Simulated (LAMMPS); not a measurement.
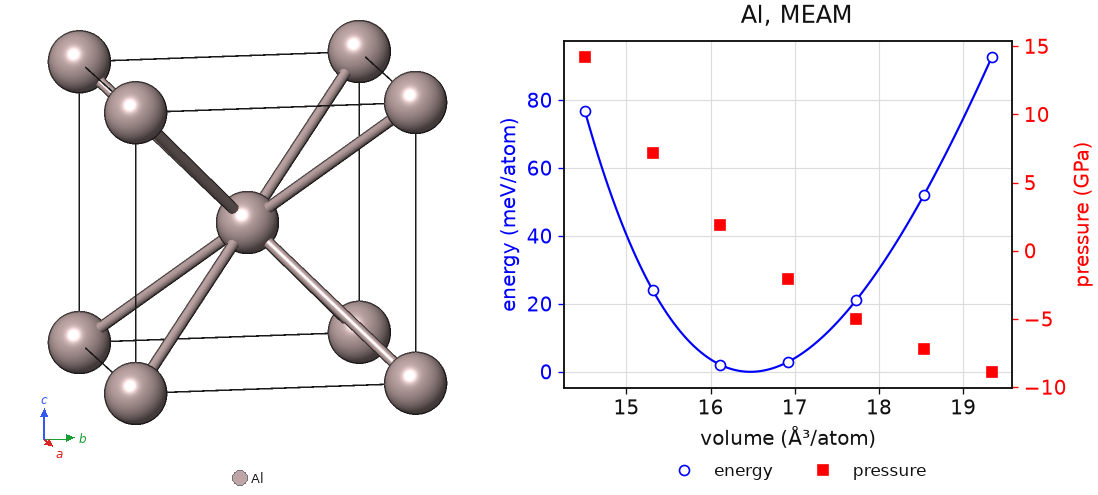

The picture above shows the energy and pressure against volume for Al, space group Im-3m (No. 229). The conventional cell is drawn beside the plot.

Starting cell:
```cif
data_structure
_symmetry_space_group_name_H-M 'P 1'
_symmetry_Int_Tables_number 1
_cell_length_a 2.7561
_cell_length_b 2.7561
_cell_length_c 2.7561
_cell_angle_alpha 109.471
_cell_angle_beta 109.471
_cell_angle_gamma 109.471
_cell_volume 16.12
loop_
_atom_site_label
_atom_site_type_symbol
_atom_site_fract_x
_atom_site_fract_y
_atom_site_fract_z
_atom_site_occupancy
Al1 Al 0.00000 0.00000 0.00000 1
```

Method: interatomic potential or force field; energies at scaled volumes of the given cell, shape and fractions fixed unless a setting frees them, counted from the fit's minimum, third-order Birch-Murnaghan fit (LAMMPS 22 Jul 2025 update 4).

- method: MEAM
- potentials: AlSiMgCuFe.meam

Question: How stiff is the solid, and where is its volume at rest?

Answer: A third-order Birch–Murnaghan fit gives V0 = 16.47 Å³/atom, B0 = 81.6 GPa and B′ = 4.9.

Question: How does the pressure vary with volume?

Answer: It falls from 14.19 GPa at volume 14.50 Å³/atom to −8.88 GPa at 19.34 Å³/atom, and changes sign near 16.50 Å³/atom.

Run time: the LAMMPS run behind this took 0.12 s of wall time on one thread of Arm Neoverse V1. The command was `lmp -in in.lammps -log none -nocite`. The host was shared with other jobs.
